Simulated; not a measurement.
# ε₂ of GaS by PBEsol and PBE

GaS in the trigonal space group R3̄m; a = 3.604 Å and c = 23.968 Å. The same cell was run with PBEsol and PBE on 10 × 10 × 10 k-points, for independent particles. The plot shows ε₂ for a field along the optic axis.

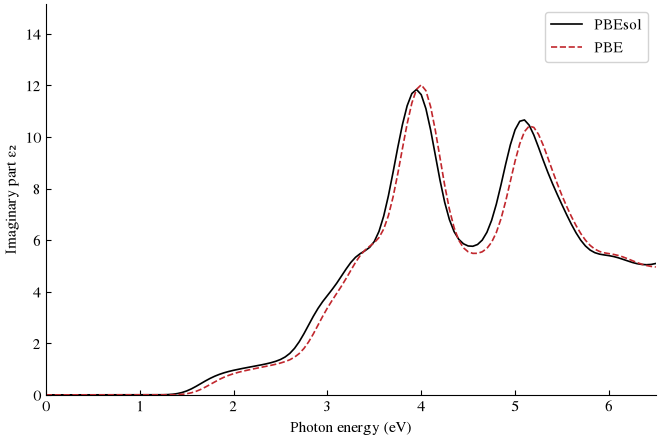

```
functional  smallest vertical gap (eV)  ε∞, field along the optic axis  one peak of ε₂ (eV)
    PBEsol                        1.57                            7.13                  3.9
       PBE                        1.68                            6.94                  4.0
```

PBE opens the widest vertical gap, 1.68 eV, 0.11 eV more than PBEsol, and has the lowest ε∞. Small bumps can be left over from the k-mesh. Excitons are missing, so measured absorption is stronger near its onset. Local fields are left out. All of these functionals as a rule give too small a gap.

Whether GaS takes this structure at room conditions isn't tested here.

Values given without a source come from calculations.

Wall times of the underlying runs (SCF and optical response, GaS, 4 atoms, k-mesh 7×7×7, cutoff 420 eV, dense mesh 10×10×10), all on 2 threads of Arm Neoverse N1, shared host:

| level | wall time |
| --- | --- |
| PBE | 24 min |
| PBEsol | 15 min |
